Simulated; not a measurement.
# MoO2Me2 (C₂H₆MoO₂): a short trajectory

Aim: follow MoO2Me2 (C₂H₆MoO₂) for 15 steps with a Langevin thermostat (1000 K) and see how far bonds stretch and how energy moves between motion and potential.

The runs use an electronic-structure code, Gaussian basis; BLYP/def2-SVP.

4 further runs of the same task are left out: 4 set aside as unsound or not needed. Runs told in other sessions of the task aren't counted.

### Step 1. The geometry

The geometry comes from an earlier relaxation with r2SCAN-D4/def2-SVP; it is a stationary point, not always the lowest conformer. Mo takes the def2 core potential; no spin-orbit term is included.

11 atoms, charge 0, spin multiplicity 1.

Atoms are counted from 1 here; the program's logs count them from 0.

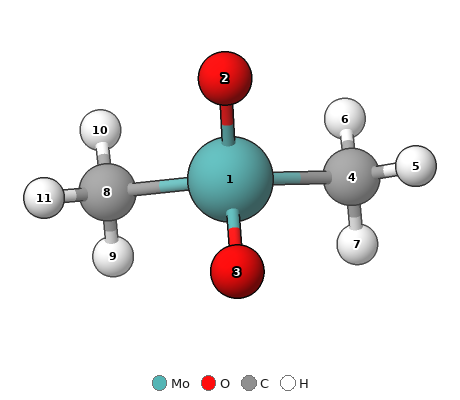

The geometry (molybdenum teal, oxygen red, carbon grey, hydrogen white); atoms are numbered from 1 in the order of the file.

### Step 2. The run

in.yaml

```yaml
crystal:
  periodic: [false, false, false]
  atoms:
    - {symbol: Mo, position_ang: [0.651094, 0.001827, 0.449813]}
    - {symbol: O, position_ang: [0.662264, 0.003693, 2.136711]}
    - {symbol: O, position_ang: [2.232754, 0.004909, -0.136795]}
    - {symbol: C, position_ang: [-0.312465, 1.741679, -0.213266]}
    - {symbol: H, position_ang: [0.154768, 2.659010, 0.179947]}
    - {symbol: H, position_ang: [-1.362811, 1.708610, 0.128828]}
    - {symbol: H, position_ang: [-0.277866, 1.772227, -1.316701]}
    - {symbol: C, position_ang: [-0.303277, -1.743520, -0.211997]}
    - {symbol: H, position_ang: [-0.359424, -1.711099, -1.315271]}
    - {symbol: H, position_ang: [-1.321234, -1.779602, 0.214741]}
    - {symbol: H, position_ang: [0.236188, -2.657734, 0.084001]}
basis:
  gaussian: {orbitals: def2-SVP}
hamiltonian: {xc: {name: BLYP}}
md: {timestep: 1 fs, n_steps: 15, ensemble: nvt_langevin, temperature: 1000, initial_velocities: maxwell_boltzmann, friction: 0.01, seed: 942}
scf: {omitted_lower_state_checks: [starts]}
```

Run with:

```
dft run in.yaml --threads 4 --pin off --events-out ev --progress --plain --max-ram 3916MiB
```

Output:

```text
Functional definition: BLYP
  name "BLYP"
  cite "Becke, Phys. Rev. A 38, 3098 (1988) doi:10.1103/PhysRevA.38.3098"
  cite "Lee, Yang & Parr, Phys. Rev. B 37, 785 (1988) doi:10.1103/PhysRevB.37.785"
  parameter beta = 0.0042
  parameter a = 0.04918
  parameter b = 0.132
  parameter c = 0.2533
  parameter d = 0.349
  exchange = b88_x(beta = beta)
  correlation = lyp_c(a = a, b = b, c = c, d = d)
these checks for a lower state are left out or cut short: starts
1253 factors; their error is unknown
mean field evaluation 1: about -8089.1552 eV, gradient 1.2e2 eV
mean field evaluation 2: about -7823.5591 eV, gradient 3.2e2 eV
mean field evaluation 4: about -8116.1828 eV, gradient 2.2e1 eV
mean field evaluation 8: about -8117.3367 eV, gradient 8.1e-1 eV
mean field evaluation 16: about -8117.2820 eV, gradient 5.9e-3 eV
mean field -8117.28200580 eV, -298.3046116217 hartree, gradient 2.1e-5 eV, S^2 0.000000; 0 other end points of the search recorded, 0 dependent functions left out
the calculation of the forces begins
reference -8117.28243245 eV, -298.3046273008 hartree; 24, 24 occupied and 93, 93 virtual orbitals, 1253 factors
md step     0: t =     0.00 fs  T =   909.1 K  F+E_penalty+E_count = -8117.28200580 eV  E_kin = 1.292600 eV  (32 SCF iters)
these checks for a lower state are left out or cut short: starts, cluster_reference, orbital_swaps, neighbouring_geometries, increment
1253 factors; their error is unknown
mean field -8117.18472223 eV, -298.3010365166 hartree, gradient 8.5e-6 eV, S^2 0.000000; 0 other end points of the search recorded, 0 dependent functions left out
the calculation of the forces begins
reference -8117.18514849 eV, -298.3010521811 hartree; 24, 24 occupied and 93, 93 virtual orbitals, 1253 factors
md step     1: t =     1.00 fs  T =   777.4 K  F+E_penalty+E_count = -8117.18472223 eV  E_kin = 1.105406 eV  (36 SCF iters)
these checks for a lower state are left out or cut short: starts, cluster_reference, orbital_swaps, neighbouring_geometries, increment
1253 factors; their error is unknown
mean field evaluation 32: about -8117.0242 eV, gradient 2.8e-1 eV
mean field -8117.02438646 eV, -298.2951442858 hartree, gradient 9.3e-6 eV, S^2 0.000000; 0 other end points of the search recorded, 0 dependent functions left out
the calculation of the forces begins
reference -8117.02481247 eV, -298.2951599414 hartree; 24, 24 occupied and 93, 93 virtual orbitals, 1253 factors
md step     2: t =     2.00 fs  T =   572.1 K  F+E_penalty+E_count = -8117.02438646 eV  E_kin = 0.813508 eV  (36 SCF iters)
these checks for a lower state are left out or cut short: starts, cluster_reference, orbital_swaps, neighbouring_geometries, increment
1253 factors; their error is unknown
mean field -8116.94274607 eV, -298.2921440566 hartree, gradient 1.1e-5 eV, S^2 0.000000; 0 other end points of the search recorded, 0 dependent functions left out
the calculation of the forces begins
reference -8116.94317210 eV, -298.2921597129 hartree; 24, 24 occupied and 93, 93 virtual orbitals, 1253 factors
md step     3: t =     3.00 fs  T =   518.5 K  F+E_penalty+E_count = -8116.94274607 eV  E_kin = 0.737204 eV  (36 SCF iters)
these checks for a lower state are left out or cut short: starts, cluster_reference, orbital_swaps, neighbouring_geometries, increment
1253 factors; their error is unknown
mean field -8116.91568641 eV, -298.2911496324 hartree, gradient 1.1e-5 eV, S^2 0.000000; 0 other end points of the search recorded, 0 dependent functions left out
the calculation of the forces begins
reference -8116.91611269 eV, -298.2911652981 hartree; 24, 24 occupied and 93, 93 virtual orbitals, 1253 factors
md step     4: t =     4.00 fs  T =   512.9 K  F+E_penalty+E_count = -8116.91568641 eV  E_kin = 0.729256 eV  (36 SCF iters)
these checks for a lower state are left out or cut short: starts, cluster_reference, orbital_swaps, neighbouring_geometries, increment
1253 factors; their error is unknown
mean field -8116.87267087 eV, -298.2895688407 hartree, gradient 1.1e-5 eV, S^2 0.000000; 0 other end points of the search recorded, 0 dependent functions left out
the calculation of the forces begins
reference -8116.87309733 eV, -298.2895845127 hartree; 24, 24 occupied and 93, 93 virtual orbitals, 1253 factors
md step     5: t =     5.00 fs  T =   510.2 K  F+E_penalty+E_count = -8116.87267087 eV  E_kin = 0.725487 eV  (35 SCF iters)
these checks for a lower state are left out or cut short: starts, cluster_reference, orbital_swaps, neighbouring_geometries, increment
1253 factors; their error is unknown
mean field evaluation 64: about -8116.8202 eV, gradient 1.1e-5 eV
mean field -8116.82020365 eV, -298.2876407059 hartree, gradient 1.1e-5 eV, S^2 0.000000; 0 other end points of the search recorded, 0 dependent functions left out
the calculation of the forces begins
reference -8116.82063007 eV, -298.2876563765 hartree; 24, 24 occupied and 93, 93 virtual orbitals, 1253 factors
md step     6: t =     6.00 fs  T =   495.4 K  F+E_penalty+E_count = -8116.82020365 eV  E_kin = 0.704450 eV  (35 SCF iters)
these checks for a lower state are left out or cut short: starts, cluster_reference, orbital_swaps, neighbouring_geometries, increment
1253 factors; their error is unknown
mean field -8116.79780597 eV, -298.2868176062 hartree, gradient 1.1e-5 eV, S^2 0.000000; 0 other end points of the search recorded, 0 dependent functions left out
the calculation of the forces begins
reference -8116.79823213 eV, -298.2868332672 hartree; 24, 24 occupied and 93, 93 virtual orbitals, 1253 factors
md step     7: t =     7.00 fs  T =   484.5 K  F+E_penalty+E_count = -8116.79780597 eV  E_kin = 0.688871 eV  (36 SCF iters)
these checks for a lower state are left out or cut short: starts, cluster_reference, orbital_swaps, neighbouring_geometries, increment
1253 factors; their error is unknown
mean field -8116.78371364 eV, -298.2862997226 hartree, gradient 1.0e-5 eV, S^2 0.000000; 0 other end points of the search recorded, 0 dependent functions left out
the calculation of the forces begins
reference -8116.78413938 eV, -298.2863153685 hartree; 24, 24 occupied and 93, 93 virtual orbitals, 1253 factors
md step     8: t =     8.00 fs  T =   484.8 K  F+E_penalty+E_count = -8116.78371364 eV  E_kin = 0.689349 eV  (36 SCF iters)
these checks for a lower state are left out or cut short: starts, cluster_reference, orbital_swaps, neighbouring_geometries, increment
1253 factors; their error is unknown
mean field -8116.77308122 eV, -298.2859089885 hartree, gradient 1.1e-5 eV, S^2 0.000000; 0 other end points of the search recorded, 0 dependent functions left out
the calculation of the forces begins
reference -8116.77350658 eV, -298.2859246201 hartree; 24, 24 occupied and 93, 93 virtual orbitals, 1253 factors
md step     9: t =     9.00 fs  T =   519.1 K  F+E_penalty+E_count = -8116.77308122 eV  E_kin = 0.738074 eV  (36 SCF iters)
these checks for a lower state are left out or cut short: starts, cluster_reference, orbital_swaps, neighbouring_geometries, increment
1253 factors; their error is unknown
mean field -8116.82919079 eV, -298.2879709770 hartree, gradient 1.1e-5 eV, S^2 0.000000; 0 other end points of the search recorded, 0 dependent functions left out
the calculation of the forces begins
reference -8116.82961606 eV, -298.2879866053 hartree; 24, 24 occupied and 93, 93 virtual orbitals, 1253 factors
md step    10: t =    10.00 fs  T =   562.0 K  F+E_penalty+E_count = -8116.82919079 eV  E_kin = 0.799085 eV  (36 SCF iters)
these checks for a lower state are left out or cut short: starts, cluster_reference, orbital_swaps, neighbouring_geometries, increment
1253 factors; their error is unknown
mean field evaluation 96: about -8116.9299 eV, gradient 2.0e-4 eV
mean field -8116.92986250 eV, -298.2916705941 hartree, gradient 8.6e-6 eV, S^2 0.000000; 0 other end points of the search recorded, 0 dependent functions left out
the calculation of the forces begins
reference -8116.93028819 eV, -298.2916862380 hartree; 24, 24 occupied and 93, 93 virtual orbitals, 1253 factors
md step    11: t =    11.00 fs  T =   611.2 K  F+E_penalty+E_count = -8116.92986250 eV  E_kin = 0.869092 eV  (35 SCF iters)
these checks for a lower state are left out or cut short: starts, cluster_reference, orbital_swaps, neighbouring_geometries, increment
1253 factors; their error is unknown
mean field -8116.94244140 eV, -298.2921328601 hartree, gradient 8.0e-6 eV, S^2 0.000000; 0 other end points of the search recorded, 0 dependent functions left out
the calculation of the forces begins
reference -8116.94286795 eV, -298.2921485357 hartree; 24, 24 occupied and 93, 93 virtual orbitals, 1253 factors
md step    12: t =    12.00 fs  T =   587.4 K  F+E_penalty+E_count = -8116.94244140 eV  E_kin = 0.835195 eV  (36 SCF iters)
these checks for a lower state are left out or cut short: starts, cluster_reference, orbital_swaps, neighbouring_geometries, increment
1253 factors; their error is unknown
mean field -8116.84866231 eV, -298.2886865422 hartree, gradient 7.9e-6 eV, S^2 0.000000; 0 other end points of the search recorded, 0 dependent functions left out
the calculation of the forces begins
reference -8116.84909004 eV, -298.2887022610 hartree; 24, 24 occupied and 93, 93 virtual orbitals, 1253 factors
md step    13: t =    13.00 fs  T =   578.5 K  F+E_penalty+E_count = -8116.84866231 eV  E_kin = 0.822505 eV  (36 SCF iters)
these checks for a lower state are left out or cut short: starts, cluster_reference, orbital_swaps, neighbouring_geometries, increment
1253 factors; their error is unknown
mean field -8116.71013831 eV, -298.2835958792 hartree, gradient 8.2e-6 eV, S^2 0.000000; 0 other end points of the search recorded, 0 dependent functions left out
the calculation of the forces begins
reference -8116.71056723 eV, -298.2836116416 hartree; 24, 24 occupied and 93, 93 virtual orbitals, 1253 factors
md step    14: t =    14.00 fs  T =   481.3 K  F+E_penalty+E_count = -8116.71013831 eV  E_kin = 0.684387 eV  (36 SCF iters)
these checks for a lower state are left out or cut short: starts, cluster_reference, orbital_swaps, neighbouring_geometries, increment
1253 factors; their error is unknown
mean field -8116.59901257 eV, -298.2795120834 hartree, gradient 8.4e-6 eV, S^2 0.000000; 0 other end points of the search recorded, 0 dependent functions left out
the calculation of the forces begins
reference -8116.59944252 eV, -298.2795278838 hartree; 24, 24 occupied and 93, 93 virtual orbitals, 1253 factors
these checks for a lower state are left out or cut short: starts
1253 factors; their error is unknown
mean field evaluation 128: about -8116.6512 eV, gradient 2.7e-1 eV
mean field -8116.59901257 eV, -298.2795120834 hartree, gradient 3.4e-5 eV, S^2 0.000000; 0 other end points of the search recorded, 0 dependent functions left out
the calculation of the forces begins
reference -8116.59944252 eV, -298.2795278838 hartree; 24, 24 occupied and 93, 93 virtual orbitals, 1253 factors
md step    15: t =    15.00 fs  T =   456.2 K  F+E_penalty+E_count = -8116.59901257 eV  E_kin = 0.648642 eV  (14 SCF iters)
Total energy: -8116.59944252 eV, -298.2795278838 hartree
Atom 0 at     0.619380     0.005677     0.462479 Å, force     1.204369    -2.201866     0.779522 eV/Å
Atom 1 at     0.725015     0.083767     2.183061 Å, force    -0.320431    -0.036337    -0.821559 eV/Å
Atom 2 at     2.218869     0.088177    -0.166933 Å, force    -0.694099    -0.276296     0.162751 eV/Å
Atom 3 at    -0.236849     1.689184    -0.277726 Å, force     0.252204     1.319708    -1.097731 eV/Å
Atom 4 at     0.256419     2.641784     0.096080 Å, force    -0.040822    -0.615592    -0.744930 eV/Å
Atom 5 at    -1.248825     1.768733     0.137252 Å, force    -0.722814    -0.177015    -0.263256 eV/Å
Atom 6 at    -0.158295     1.501334    -1.437064 Å, force    -0.333299     0.715526     1.633355 eV/Å
Atom 7 at    -0.428439    -1.847754    -0.325386 Å, force     1.029838    -1.419218     0.315720 eV/Å
Atom 8 at    -0.724353    -1.460128    -1.318463 Å, force     0.376814    -0.096900    -0.606181 eV/Å
Atom 9 at    -1.440519    -2.102478     0.098771 Å, force     0.618458     0.116418     0.432705 eV/Å
Atom 10 at     0.205652    -2.911504    -0.439919 Å, force    -1.370217     2.671573     0.209604 eV/Å
Dipole moment:    -0.610554     0.121116    -0.417260 e Å
Checks for a lower state left out: starts
```

It took 23 s on 4 threads of Arm Neoverse V2, shared host.

### Step 3. The trajectory

Step by step, with energies from the first frame:

```csv
time (fs),T (K),potential (meV),C8–H11 (Å)
0.0,909,0.0,1.102
1.0,777,97.3,1.155
2.0,572,257.6,1.195
3.0,518,339.3,1.213
4.0,513,366.3,1.212
5.0,510,409.3,1.195
6.0,495,461.8,1.161
7.0,484,484.2,1.114
8.0,485,498.3,1.065
9.0,519,508.9,1.028
10.0,562,452.8,1.019
11.0,611,352.1,1.052
12.0,587,339.6,1.109
13.0,578,433.3,1.170
14.0,481,571.9,1.220
15.0,456,683.0,1.244
```

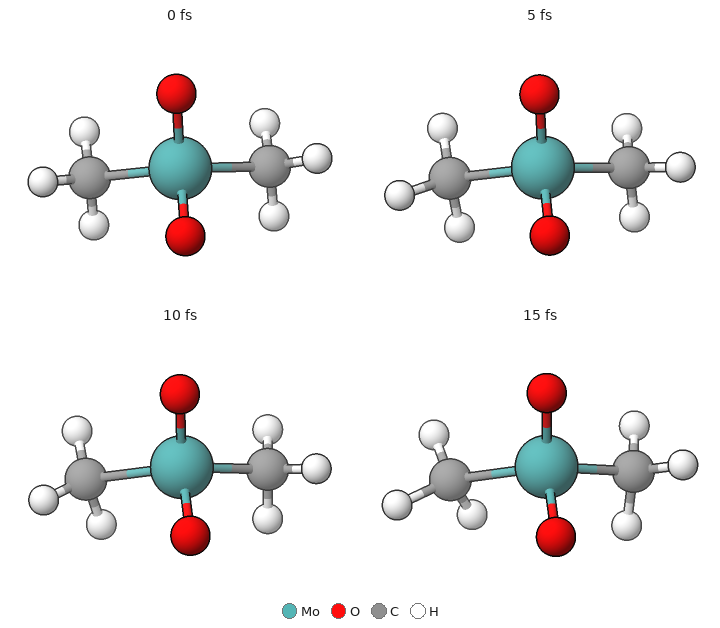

Four frames; sticks are those of the first frame.

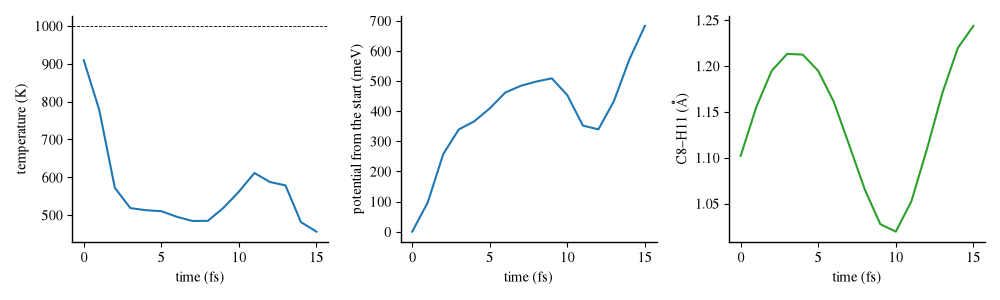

Temperature (the set value dashed), potential energy and the bond that swings most.

Positions (Å) and forces (eV/Å) at 15.0 fs:

```xyz
11

Mo    0.619    0.006    0.462    1.204   -2.202    0.780
O     0.725    0.084    2.183   -0.320   -0.036   -0.822
O     2.219    0.088   -0.167   -0.694   -0.276    0.163
C    -0.237    1.689   -0.278    0.252    1.320   -1.098
H     0.256    2.642    0.096   -0.041   -0.616   -0.745
H    -1.249    1.769    0.137   -0.723   -0.177   -0.263
H    -0.158    1.501   -1.437   -0.333    0.716    1.633
C    -0.428   -1.848   -0.325    1.030   -1.419    0.316
H    -0.724   -1.460   -1.318    0.377   -0.097   -0.606
H    -1.441   -2.102    0.099    0.618    0.116    0.433
H     0.206   -2.912   -0.440   -1.370    2.672    0.210
```

### Step 4. Summary of results

| quantity | value |
| --- | --- |
| length | 15 steps of 1.0 fs |
| temperature, first and last frame | 909, 456 K |
| temperature, second half | mean 535 K, from 456 to 611 K |
| swing of the potential | 683 meV |
| range of C8–H11 | 1.019 to 1.244 Å |

**Reading.** From 909 K at the start the temperature swings between 456 and 909 K: with 11 atoms it has no steady value yet; energy flows between kinetic and potential parts, and any thermostat adds or takes heat. C8–H11 swings most, by 0.22 Å; no bond breaks. A run of 15 fs gives no averages.
